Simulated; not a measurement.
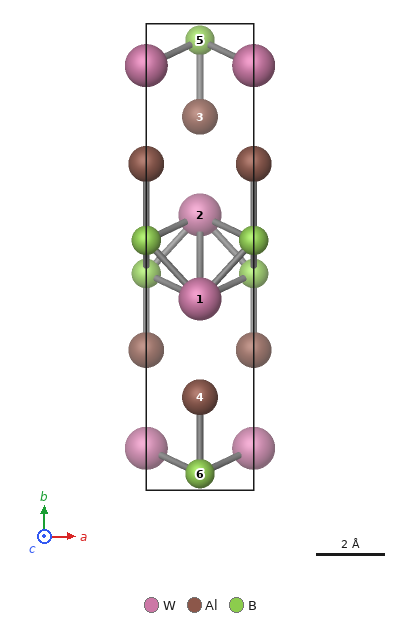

**Figure 1.** The structure as given in the input (ball-and-stick view of the cell 2 times as large as that of the calculation, set on its symmetry axes, along the c axis; atoms are numbered from 1 in the order of the input). An atom can appear more than once, as a periodic image.

Run report: AlWB, single-point calculation

- system: AlWB (Cmcm, 6 atoms in the cell)
- method: DFT, PBE, PAW, plane waves, scalar-relativistic, no spin polarisation

The structure derives from an entry of the Crystallography Open Database. It belongs to a series of runs on one base structure; here: default SCF settings. Figures and captions count atoms from 1; the log counts them from 0 in places.

Input file:
```yaml
crystal:
  lattice:
    - [1.6008, -6.95295, 0.0]
    - [1.6008, 6.95295, 0.0]
    - [0.0, 0.0, 3.102]
  atoms:
    - { symbol: W, position: [0.08998, 0.91002, 0.75] }
    - { symbol: W, position: [0.91002, 0.08998, 0.25] }
    - { symbol: Al, position: [0.69942, 0.30058, 0.25] }
    - { symbol: Al, position: [0.30058, 0.69942, 0.75] }
    - { symbol: B, position: [0.5355, 0.4645, 0.25] }
    - { symbol: B, position: [0.4645, 0.5355, 0.75] }
hamiltonian:
  xc: pbe
  pseudopotentials: { kind: paw }
basis:
  ecutwfc: 420
kpoints:
  mp_grid: { grid: [6, 6, 6] }
scf:
  occupations: { method: fermi_dirac, width: 0.1 }
  lower_state_search: "off"
output:
  forces: true
  stress: true
  write_density: true
  write_potential: true
  elf: true
  volumetric_format: npy
```

Hardware: 2 threads of Arm Neoverse V2, 24 GiB of memory available, shared host.

Launch command:
```bash
dft run input.yaml --threads 2 --pin off --max-ram 5120MiB --backend cpu --events-out ev --progress --plain --runs-dir out
```

Output:
```
basis.fft_grid_basis auto: the FFT boxes are laid along the combinations [[1, 1, 0], [0, 1, 0], [0, 0, 1]] of the cell's own vectors, 3.202, 7.135 and 3.102 Å long. The dense box has 24×48×24 points. Along the cell's own vectors, as sized, it would have 48×48×24, 2.00 times as many. [...]
Engine: dft, aarch64-unknown-linux-gnu
Pseudopotentials: kind: paw
Pseudopotential: W, paw, valence charge 14, recommended cutoff 420 eV (normal), W.paw
Pseudopotential: Al, paw, valence charge 3, recommended cutoff 420 eV (normal), Al.paw
Pseudopotential: B, paw, valence charge 3, recommended cutoff 420 eV (normal), B.paw
Functional definition: PBE
  parameter kappa = 0.804
  parameter beta = 0.06672455060314922
  exchange = pbe_x(kappa = kappa, mu = beta*pi^2/3)
  correlation = pbe_c(beta = beta)
Crystal: 6 atoms, lattice volume = 69.052 Å³
Basis set: ecut = 420 eV, 1337 PW (Γ), FFT grids on a1+a2, a2, a3, exchange–correlation on 48×96×48 points (8 copies of the dense FFT grid, shifted against one another)
Bands: 26, of which v1, the nominal top of the filled ones, is band 20 counted from 1 (19 counted from 0)
Symmetry: 8 space group operations
Space group: Cmcm (ITA 63), of the structure as read, at distance tolerance 4.1e-5 Å
k-points: 52 of 216
Non-local potential: W, projectors of the file, l = 0: 3, l = 1: 2, l = 2: 2, l = 3: 1
Non-local potential: Al, projectors of the file, l = 0: 2, l = 1: 2, l = 2: 1
Non-local potential: B, projectors of the file, l = 0: 2, l = 1: 2, l = 2: 1
PAW form: soft (Blöchl's): semilocal exchange-correlation on the pseudo side does not see the compensation charge
PAW one-centre angular grid: W, 590 points (default); XC on 64 Gauss nodes
PAW one-centre angular grid: Al, 110 points (default); XC on 64 Gauss nodes
PAW one-centre angular grid: B, 110 points (default); XC on 64 Gauss nodes
Initial density: superposition of atomic densities (neutral atoms: chi_scale 0, normalization atom), corrected by the library's trained network
Initial wavefunctions: pseudopotential atomic-orbital guess
Functional: x = pbe(κ = 0.804, μ = 0.2195149727645171), c = pbe(β = 0.06672455060314922)
SCF iter   1: F=—  HF=-22158.276858 eV  |F-HF|=—  |Δ(HF+E_count)|=         —  Δρ=2.55e-3  dr2=8.57e-3  ethr=1.77e-3  ⟨swp⟩=6.1  Hψ=6609  notcnv=0
preconditioner: auto → Kerker (q_TF=auto, 2.491 Å⁻¹)  [metal: Δε(μ)=0.073 eV  Ē_g=7.632 eV  σ=0.100 eV  W_gap=0.18  n_scr=18 (ndim 8)  ℏωp=21.9 eV  f_vac=0.000  D(μ)=1.08/eV (n_scr^D=2)]
SCF iter   2: F=—  HF=-22158.276445 eV  |F-HF|=—  |Δ(HF+E_count)|=   4.12e-4  Δρ=1.53e-3  dr2=4.15e-3  ethr=2.14e-5  ⟨swp⟩=1.1  Hψ=1771  notcnv=0
SCF iter   3: F=—  HF=-22158.276066 eV  |F-HF|=—  |Δ(HF+E_count)|=   3.79e-4  Δρ=2.74e-4  dr2=2.86e-5  ethr=1.04e-5  ⟨swp⟩=2.0  Hψ=1655  notcnv=0
SCF iter   4: F=—  HF=-22158.276021 eV  |F-HF|=—  |Δ(HF+E_count)|=   4.55e-5  Δρ=5.61e-5  dr2=5.60e-6  ethr=7.16e-8  ⟨swp⟩=2.1  Hψ=1989  notcnv=0
SCF iter   5: F=—  HF=-22158.276020 eV  |F-HF|=—  |Δ(HF+E_count)|=   9.09e-7  Δρ=1.22e-5  dr2=2.80e-7  ethr=1.40e-8  ⟨swp⟩=2.2  Hψ=1664  notcnv=0
SCF iter   6: F=-22158.276020 eV  HF=-22158.276020 eV  |F-HF|=7.51e-9  |Δ(HF+E_count)|=   4.22e-8  Δρ=2.77e-6  dr2=9.46e-9  ethr=2.50e-10  ⟨swp⟩=9.4  Hψ=9050  notcnv=0
SCF 1 converged in 6 iterations: F = -22158.276020 eV  dr2 = 9.46e-9
  greatest PAW one-centre occupation: 0.999 electrons in one spin orbital (limit 2), on the W atom at site 1 (counted from 0), in its partial waves of l = 0
SCF converged after 6 iterations
Free energy (F): -22158.276020 eV
Harris-Foulkes:  -22158.276020 eV  (|F-HF|=7.51e-9)
Internal energy: -22158.238386 eV  (E = F + TS)
E sigma→0 (E₀):  -22158.257203 eV
Entropy (-TS):   -0.037634 eV (-6.272 meV/atom)
Fermi energy:    16.963087 eV
--- Per-component energies (eV) ---
  E_band       = -209.683546
  E_kinetic    = 1057.664224
  E_local      = -2419.472161  (includes V_loc(G=0)·N_el)
  E_nonlocal   = 43.798283
  E_hartree    = 996.219105
  E_xc         = -683.400342
  E_vxc        = -619.492577  (∫ρ·V_xc dr)
  E_paw        = -18218.350670  (= ΣΔE_a)
  E_vpaw       = -264.623758  (= ΣTr[D̂ρ^β])
  E_aug_tail   = -0.000118  (compensation charges beyond the density's cutoff)
  E_ewald      = -2934.696708
  E_smearing   = -0.037634  (= −TS)
  E_closure    = -0.000000  (closes the sum)
  Σ components = -22158.276020   (vs F -22158.276020, Δ=0.00e0)
--- Forces (eV/Å), atoms counted from 1 ---
  atom   1  W      0.00000000    -0.13083578     0.00000000
  atom   2  W     -0.00000000     0.13083578    -0.00000000
  atom   3  Al    -0.00000000    -0.20397265    -0.00000000
  atom   4  Al     0.00000000     0.20397265     0.00000000
  atom   5  B     -0.00000000     0.27477484    -0.00000000
  atom   6  B      0.00000000    -0.27477484     0.00000000
  max |Σ_I F_I| component: 3.47e-18 eV/Å
--- Stress (GPa, compression-positive) ---
        4.791566      -0.000000      -0.000000
       -0.000000       4.673337       0.000000
       -0.000000       0.000000       4.638858
  P = ⅓ Tr σ = 4.7013 GPa (47.013 kbar)
--- Band table (eV; the first three rows and the last of 52) ---
  k-point 0: bands = ["-57.3223", "-57.2971", "-21.7811", "-21.6467", "-21.5873", "-21.5577", "-21.4562", "-21.4256", "3.0689", "6.7338", "7.0979", "12.0408", "12.2997", "12.3467", "12.3935", "12.8068", "13.8583", "16.2967", "17.0107", "17.2865", "17.9651", "18.0724", "18.9359", "19.2775", "20.2087", "20.3290"]
  k-point 1: bands = ["-57.3176", "-57.2958", "-21.7681", "-21.6459", "-21.6348", "-21.5833", "-21.5214", "-21.4223", "3.5004", "7.2700", "7.4119", "10.4294", "12.2846", "12.3262", "13.0051", "13.3352", "14.0774", "15.1678", "16.2921", "16.7746", "17.0513", "17.3299", "19.3982", "20.0022", "20.3751", "20.4689"]
  k-point 2: bands = ["-57.3068", "-57.2942", "-21.8011", "-21.7962", "-21.6078", "-21.5781", "-21.5766", "-21.4523", "4.6731", "8.1806", "8.3397", "8.8541", "11.9911", "12.3362", "12.4512", "12.9694", "13.4953", "13.8647", "16.3583", "16.7451", "17.1997", "17.2789", "19.1221", "19.2414", "20.0487", "20.3567"]
  k-point 51: bands = ["-57.2975", "-57.2975", "-21.8620", "-21.8620", "-21.5849", "-21.5849", "-21.5167", "-21.5167", "6.3573", "6.3573", "9.2866", "9.2866", "11.8842", "11.8842", "12.5925", "12.5925", "13.0252", "13.0252", "16.6840", "16.6840", "17.1235", "17.1235", "19.1070", "19.1070", "20.1739", "20.1739"]
```

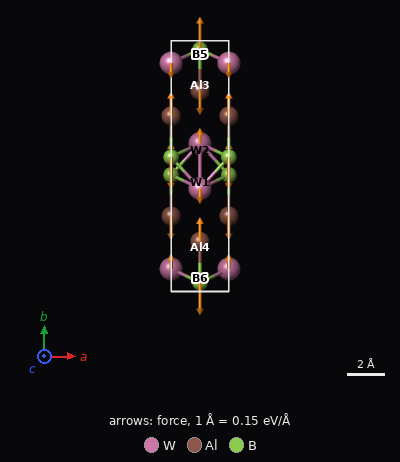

**Figure 2.** Forces on the atoms as orange arrows (ball-and-stick view of the cell 2 times as large as that of the calculation, set on its symmetry axes, along the c axis; atoms are numbered from 1 in the order of the input). The largest act on B5, B6 (0.27 eV/Å); Al3, Al4 (0.20 eV/Å); W1, W2 (0.13 eV/Å). The geometry is not a stationary point of this energy.

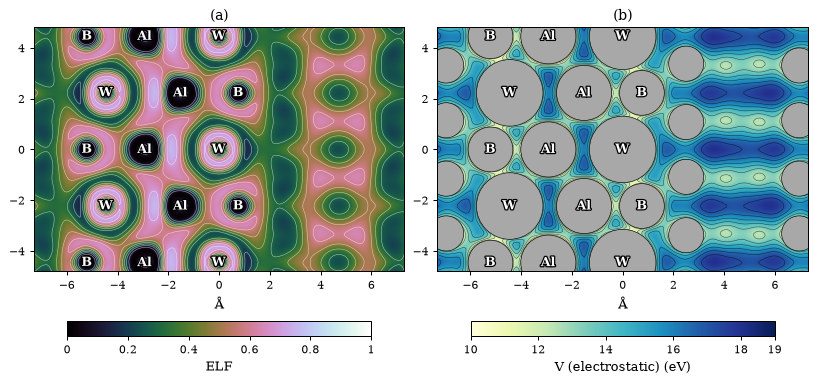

**Figure 3.** (a) ELF; (b) electrostatic potential (local pseudopotential plus Hartree) felt by an electron on the (101) plane of the conventional cell. Grey discs, where drawn, cover atomic cores. Al–B (2.28 Å): the ELF is about 0.60 at the midpoint. B–W (2.35 Å): the ELF is about 0.30 at the midpoint. The strong features right at W lie inside the PAW spheres (semicore, d or f shells) and say nothing about bonding. Outside the cores the potential energy rises away from the atoms and is highest about 1.7 Å from the nearest atoms; outside the discs it spans about 7 eV, and its zero is arbitrary. The fields are those of the smooth PAW valence density.

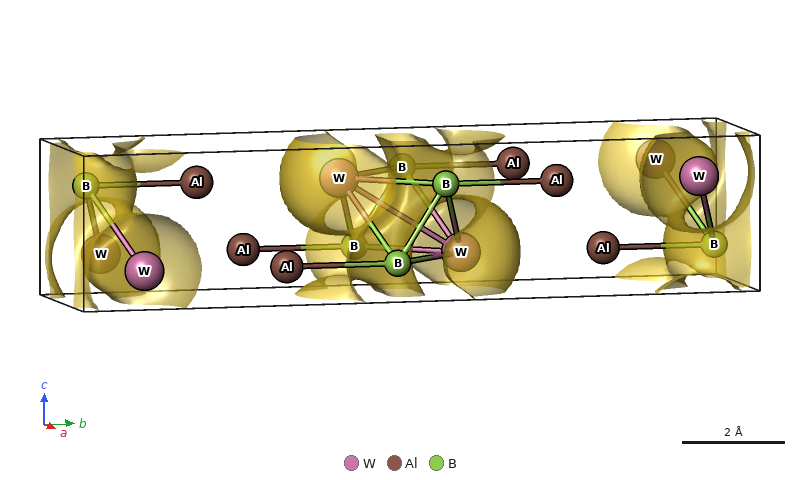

**Figure 4.** Isosurface of the valence pseudo-density at 0.4 e/Å³ (yellow), seen slightly off an axis. Sticks mark near contacts. The outline is the cell set on symmetry axes. At this value the density is joined into sheets; it holds about 70 % of the electrons treated as valence (semicore included). It is pinched off along the Al–B (2.28 Å) and W–W (2.94 Å) contacts. On the grid the lowest density along these lines, outside the cores, is 0.67 e/Å³ (B–B, 1.84 Å), 0.29 e/Å³ (Al–B, 2.28 Å), 0.48 e/Å³ (B–W, 2.35 Å) and 0.32 e/Å³ (W–W, 2.94 Å).

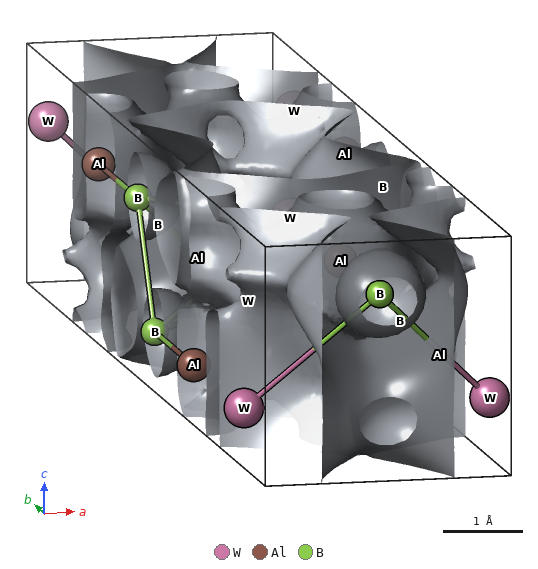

**Figure 5.** Isosurface of the electron localisation function at 0.5 (grey), seen slightly off an axis. Core shells and regions of very low density are left out. Sticks mark near contacts. The outline is the cell set on symmetry axes. The ELF exceeds this value in one network that runs through the whole crystal, counted in one cell of 12 atoms. Profiles from the grid: B–B (1.84 Å): the ELF peaks at about 0.75 between the atoms, which marks a covalent bond. Al–B (2.28 Å): the ELF is about 0.60 at the midpoint.

Results in brief:

```json
{"quantity": "outcome", "value": "converged"}
{"quantity": "space group (tolerance 0.01 Å)", "value": "Cmcm (63)"}
{"quantity": "electrons treated", "value": "40"}
{"quantity": "free energy", "value": "−22158.2760 eV"}
{"quantity": "Fermi energy", "value": "16.963 eV"}
{"quantity": "pressure", "value": "4.70 GPa"}
{"quantity": "largest force (length of the vector)", "value": "0.275 eV/Å"}
{"quantity": "wall time", "value": "2.8 s (CPU time 5.4 s)"}
{"quantity": "peak memory", "value": "0.39 GiB"}
```

Notes:

Spin–orbit coupling is left out, which matters for W.
